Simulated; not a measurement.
Run report: BP, geometry relaxation (part 1 of 2)

The run: geometry relaxation of BP (F-43m, 2 atoms in the cell). Method and program: DFT LDA, scalar-relativistic, plane waves, PAW, no spin polarisation.

The structure derives from an entry of the Crystallography Open Database. It belongs to a series of runs on one base structure; here: relaxed at 4 GPa. Figures and captions count atoms from 1; the log counts them from 0 in places.

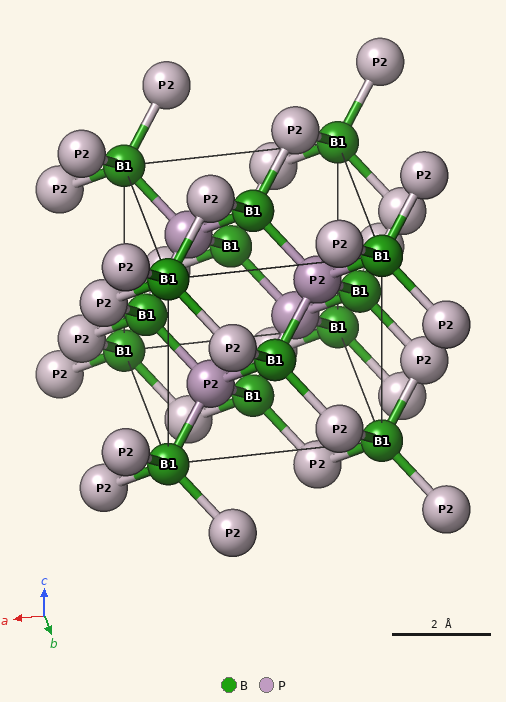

Fig. 1: The starting structure (ball-and-stick view of the cell 4 times as large as that of the calculation, set on its symmetry axes, seen at an oblique angle; neighbours outside the cell are drawn fainter; atoms are numbered from 1 in the order of the input). Near neighbours in the crystal (not all of them lie inside the picture): B has 4 P at 1.94 Å; P has 4 B at 1.94 Å.

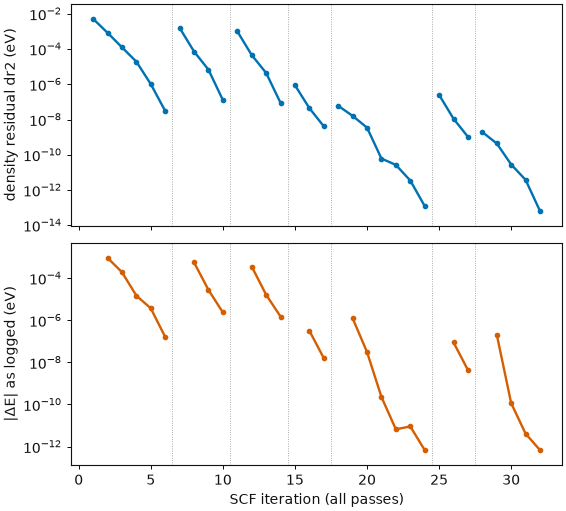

Fig. 2: Convergence of the self-consistent field: density residual dr2 and size of the energy change against the SCF iteration. The dotted lines part the SCF passes of the relaxation: geometry steps, rejected trials and re-solves on a re-selected basis. The 7 passes take 3 to 7 iterations each, 32 in all.

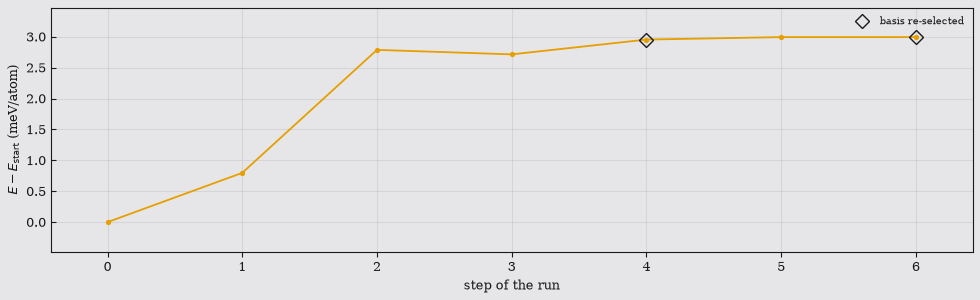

Fig. 3: Progress of the relaxation, step by step (the first geometry is step 0 here and step 1 in the log).

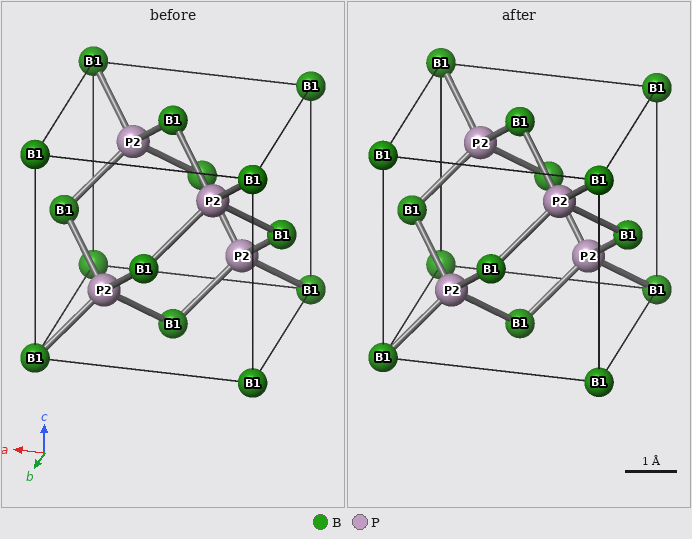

Fig. 4: Before (left) and after (right) the relaxation, at one scale (ball-and-stick view of the cell 4 times as large as that of the calculation, set on its symmetry axes, seen at an oblique angle). After 4 geometry steps the energy has risen by 3.0 meV per atom. With the target pressure of 4 GPa, the enthalpy E + pV changes by −3.1 meV per atom. All forces vanish by symmetry, so only the cell relaxes. The pressure goes from 0.00 to 4.00 GPa. The basis was re-selected once at an unchanged geometry, which shifts the energy a little without any move. No atom moves by more than 0.005 Å relative to the cell. The volume changes by −2.2 %, with a = b = c 4.490 → 4.458 Å (−0.7 %). Among the contacts that change: B1–P2 1.944 → 1.930 Å. The space group stays F-43m (No. 216). The energy change given includes the shifts at the re-selections in mid-walk, which come without any move. A last SCF at the same geometry on a re-selected plane-wave basis shifts the energy by next to nothing (0.0 meV per atom). (Atoms are counted from 1 in the order of the input.)

The input and output of the run follow.

The input:
```yaml
crystal:
  lattice:
    - [0.0, 2.2452319364, 2.2452319364]
    - [2.2452319364, 0.0, 2.2452319364]
    - [2.2452319364, 2.2452319364, 0.0]
  atoms:
    - { symbol: B, position: [0.0, 0.0, 0.0] }
    - { symbol: P, position: [0.75, 0.75, 0.75] }
basis:
  ecutwfc: 420
kpoints:
  mp_grid: { grid: [10, 10, 10] }
hamiltonian:
  xc: lda
scf:
  occupations: { method: fixed }
output:
  forces: true
  stress: true
  eigenvalues: true
relax:
  adjacent_minimum: "off"
  f_tol: 0.001
  max_steps: 60
  cell: { stress_tol: 0.02, p_target: 4.0 }
```

Launched with:
```bash
dft run input.yaml --threads 1 --pin off --max-ram 3072MiB --backend cpu --events-out ev --progress --plain --runs-dir out
```

Output:
```
Engine: dft, x86_64-unknown-linux-gnu
Pseudopotentials: kind: paw
Pseudopotential: B, paw, valence charge 3, recommended cutoff 420 eV (normal), B.paw
Pseudopotential: P, paw, valence charge 5, recommended cutoff 420 eV (normal), P.paw
Functional definition: SPW92
  exchange = slater_x
  correlation = pw_c
Crystal: 2 atoms, lattice volume = 22.637 Å³
Basis set: ecut = 420 eV, 459 PW (Γ)
Bands: 8, of which v1, the nominal top of the filled ones, is band 4 counted from 1 (3 counted from 0)
Symmetry: 24 space group operations
Space group: F-43m (ITA 216), of the structure as read, at distance tolerance 2.8e-5 Å
k-points: 47 of 1000 (time reversal used)
Non-local potential: B, projectors of the file, l = 0: 2, l = 1: 2, l = 2: 1
Non-local potential: P, projectors of the file, l = 0: 2, l = 1: 2, l = 2: 2
PAW form: soft (Blöchl's): semilocal exchange-correlation on the pseudo side does not see the compensation charge
PAW frozen core: B, regenerated for the run's functional, and the local potential with it (the file was generated under x = pbe(κ = 0.804, μ = 0.2195149727645171), c = pbe(β = 0.06672455060314922))
PAW frozen core: P, regenerated for the run's functional, and the local potential with it (the file was generated under x = pbe(κ = 0.804, μ = 0.2195149727645171), c = pbe(β = 0.06672455060314922))
PAW one-centre angular grid: B, 110 points (default); XC on 64 Gauss nodes
PAW one-centre angular grid: P, 110 points (default); XC on 64 Gauss nodes
Initial density: superposition of atomic densities (neutral atoms: chi_scale 0, normalization atom), corrected by the library's trained network
Initial wavefunctions: pseudopotential atomic-orbital guess
Functional: x = slater, c = lda
SCF iter   1: F=—  HF=-876.638808 eV  |F-HF|=—  |Δ(HF+E_count)|=         —  Δρ=5.40e-3  dr2=5.14e-3  ethr=1.77e-3  ⟨swp⟩=5.0  Hψ=2748  notcnv=0  defer=87
preconditioner: auto → none  [insulator: Δε(μ)=1.141 eV  Ē_g=12.936 eV  n_scr=0 (ndim 8)  ℏωp=22.1 eV  f_vac=0.000  ε∞_Penn≈3.9]
SCF iter   2: F=—  HF=-876.637889 eV  |F-HF|=—  |Δ(HF+E_count)|=   9.20e-4  Δρ=2.43e-3  dr2=8.35e-4  ethr=6.43e-5  ⟨swp⟩=2.5  Hψ=942  notcnv=0  defer=88
SCF iter   3: F=—  HF=-876.637696 eV  |F-HF|=—  |Δ(HF+E_count)|=   1.93e-4  Δρ=1.09e-3  dr2=1.25e-4  ethr=1.04e-5  ⟨swp⟩=3.0  Hψ=630  notcnv=0  defer=88
SCF iter   4: F=—  HF=-876.637681 eV  |F-HF|=—  |Δ(HF+E_count)|=   1.48e-5  Δρ=4.02e-4  dr2=1.91e-5  ethr=1.56e-6  ⟨swp⟩=1.0  Hψ=376  notcnv=0  defer=81
SCF iter   5: F=—  HF=-876.637677 eV  |F-HF|=—  |Δ(HF+E_count)|=   3.70e-6  Δρ=7.91e-5  dr2=1.02e-6  ethr=2.38e-7  ⟨swp⟩=1.1  Hψ=387  notcnv=0  defer=72
SCF iter   6: F=-876.637677 eV  HF=-876.637677 eV  |F-HF|=2.17e-8  |Δ(HF+E_count)|=   1.61e-7  Δρ=1.07e-5  dr2=3.04e-8  ethr=1.25e-9  ⟨swp⟩=7.6  Hψ=2628  notcnv=0
SCF 1 converged in 6 iterations: F = -876.637677 eV  dr2 = 3.04e-8
  greatest PAW one-centre occupation: 0.772 electrons in one spin orbital (limit 2), on the P atom at site 1 (counted from 0), in its partial waves of l = 0
relax step   1: F+E_penalty+E_count = -876.63767714 eV  Δ(F+E_penalty+E_count) = +0.000e0 eV  max|allowed force component| = 3.146e-16 eV/Å  Δτ_max = 0.0000 Å  P = +0.002 GPa  Ω = 22.637 Å³  (6 SCF iters, dr2 threshold 1.00e-7 eV, accepted)
Crystal: 2 atoms, lattice volume = 22.361 Å³
Basis set: ecut = 420 eV, 411 PW (Γ)
Initial density: handed on by an earlier stage of this run
Initial wavefunctions: those handed on with the density
iter 1 solved again at ethr=1.95e-5 eV; its pass at ethr=3.10e-3 eV (dr2=1.56e-3 eV) is discarded
SCF iter   1: F=—  HF=-876.636674 eV  |F-HF|=—  |Δ(HF+E_count)|=         —  Δρ=2.33e-3  dr2=1.58e-3  ethr=1.95e-5  ⟨swp⟩=2.0  Hψ=2716  notcnv=0  defer=78
preconditioner: auto → none  [insulator: Δε(μ)=1.157 eV  Ē_g=13.037 eV  n_scr=0 (ndim 8)  ℏωp=22.2 eV  f_vac=0.000  ε∞_Penn≈3.9]
SCF iter   2: F=—  HF=-876.636113 eV  |F-HF|=—  |Δ(HF+E_count)|=   5.61e-4  Δρ=5.32e-4  dr2=7.19e-5  ethr=1.95e-5  ⟨swp⟩=2.7  Hψ=640  notcnv=0  defer=88
SCF iter   3: F=—  HF=-876.636086 eV  |F-HF|=—  |Δ(HF+E_count)|=   2.77e-5  Δρ=1.72e-4  dr2=6.75e-6  ethr=8.99e-7  ⟨swp⟩=2.1  Hψ=567  notcnv=0  defer=66
SCF iter   4: F=-876.636083 eV  HF=-876.636083 eV  |F-HF|=1.81e-8  |Δ(HF+E_count)|=   2.37e-6  Δρ=3.34e-5  dr2=1.27e-7  ethr=2.50e-9  ⟨swp⟩=7.0  Hψ=3067  notcnv=0
SCF 2 converged in 4 iterations: F = -876.636083 eV  dr2 = 1.27e-7
relax step   2: F+E_penalty+E_count = -876.63608329 eV  Δ(F+E_penalty+E_count) = +1.594e-3 eV  max|allowed force component| = 1.110e-16 eV/Å  Δτ_max = 0.0000 Å  P = +2.223 GPa  Ω = 22.361 Å³  energy of the carried Pulay correction = +3.031e-4 eV  (4 SCF iters, dr2 threshold 2.00e-7 eV, accepted)
Crystal: 2 atoms, lattice volume = 22.145 Å³
iter 1 solved again at ethr=1.25e-5 eV; its pass at ethr=3.10e-3 eV (dr2=1.00e-3 eV) is discarded
SCF iter   1: F=—  HF=-876.632480 eV  |F-HF|=—  |Δ(HF+E_count)|=         —  Δρ=1.88e-3  dr2=1.01e-3  ethr=1.25e-5  ⟨swp⟩=2.0  Hψ=2713  notcnv=0  defer=79
preconditioner: auto → none  [insulator: Δε(μ)=1.141 eV  Ē_g=13.110 eV  n_scr=0 (ndim 8)  ℏωp=22.3 eV  f_vac=0.000  ε∞_Penn≈3.9]
SCF iter   2: F=—  HF=-876.632121 eV  |F-HF|=—  |Δ(HF+E_count)|=   3.59e-4  Δρ=4.29e-4  dr2=4.55e-5  ethr=1.25e-5  ⟨swp⟩=2.8  Hψ=641  notcnv=0  defer=88
SCF iter   3: F=—  HF=-876.632104 eV  |F-HF|=—  |Δ(HF+E_count)|=   1.64e-5  Δρ=1.42e-4  dr2=4.41e-6  ethr=5.68e-7  ⟨swp⟩=2.1  Hψ=566  notcnv=0  defer=64
SCF iter   4: F=-876.632103 eV  HF=-876.632103 eV  |F-HF|=1.18e-8  |Δ(HF+E_count)|=   1.50e-6  Δρ=2.80e-5  dr2=8.80e-8  ethr=2.50e-9  ⟨swp⟩=6.8  Hψ=3016  notcnv=0
SCF 3 converged in 4 iterations: F = -876.632103 eV  dr2 = 8.80e-8
  greatest PAW one-centre occupation: 0.773 electrons in one spin orbital (limit 2), on the P atom at site 1 (counted from 0), in its partial waves of l = 0
relax step   3: F+E_penalty+E_count = -876.63210280 eV  Δ(F+E_penalty+E_count) = +3.980e-3 eV  max|allowed force component| = 1.203e-16 eV/Å  Δτ_max = 0.0000 Å  P = +4.053 GPa  Ω = 22.145 Å³  energy of the carried Pulay correction = +5.429e-4 eV  (4 SCF iters, dr2 threshold 2.00e-7 eV, accepted)
Crystal: 2 atoms, lattice volume = 22.151 Å³
iter 1 solved again at ethr=1.09e-8 eV; its pass at ethr=3.10e-3 eV (dr2=8.74e-7 eV) is discarded
SCF iter   1: F=—  HF=-876.632249 eV  |F-HF|=—  |Δ(HF+E_count)|=         —  Δρ=6.01e-5  dr2=8.84e-7  ethr=1.09e-8  ⟨swp⟩=1.0  Hψ=2631  notcnv=0
preconditioner: auto → none  [insulator: Δε(μ)=1.125 eV  Ē_g=13.105 eV  n_scr=0 (ndim 8)  ℏωp=22.3 eV  f_vac=0.000  ε∞_Penn≈3.9]
SCF iter   2: F=—  HF=-876.632249 eV  |F-HF|=—  |Δ(HF+E_count)|=   3.20e-7  Δρ=1.53e-5  dr2=4.42e-8  ethr=1.09e-8  ⟨swp⟩=2.3  Hψ=553  notcnv=0
SCF iter   3: F=-876.632249 eV  HF=-876.632249 eV  |F-HF|=1.69e-9  |Δ(HF+E_count)|=   1.59e-8  Δρ=5.32e-6  dr2=4.10e-9  ethr=8.80e-11  ⟨swp⟩=6.4  Hψ=2374  notcnv=0
SCF 4 converged in 3 iterations: F = -876.632249 eV  dr2 = 4.10e-9
relax step   4: F+E_penalty+E_count = -876.63224884 eV  Δ(F+E_penalty+E_count) = -1.460e-4 eV  max|allowed force component| = 1.203e-16 eV/Å  Δτ_max = 0.0000 Å  P = +4.001 GPa  Ω = 22.151 Å³  energy of the carried Pulay correction = +5.361e-4 eV  (3 SCF iters, dr2 threshold 7.04e-9 eV, accepted)
Initial wavefunctions: pseudopotential atomic-orbital guess (no wavefunctions were taken with the density)
iter 1 solved again at ethr=1.64e-6 eV; its pass at ethr=3.10e-3 eV (dr2=1.31e-4 eV) is discarded
```

Cost: the LDA cell relaxation behind this (2 atoms in its input) took 15 s of wall time on one thread of Intel Xeon Platinum 8259CL (Skylake/Cascade Lake), with a peak memory of 0.34 GiB. The host was shared with other jobs. The program was a development build.
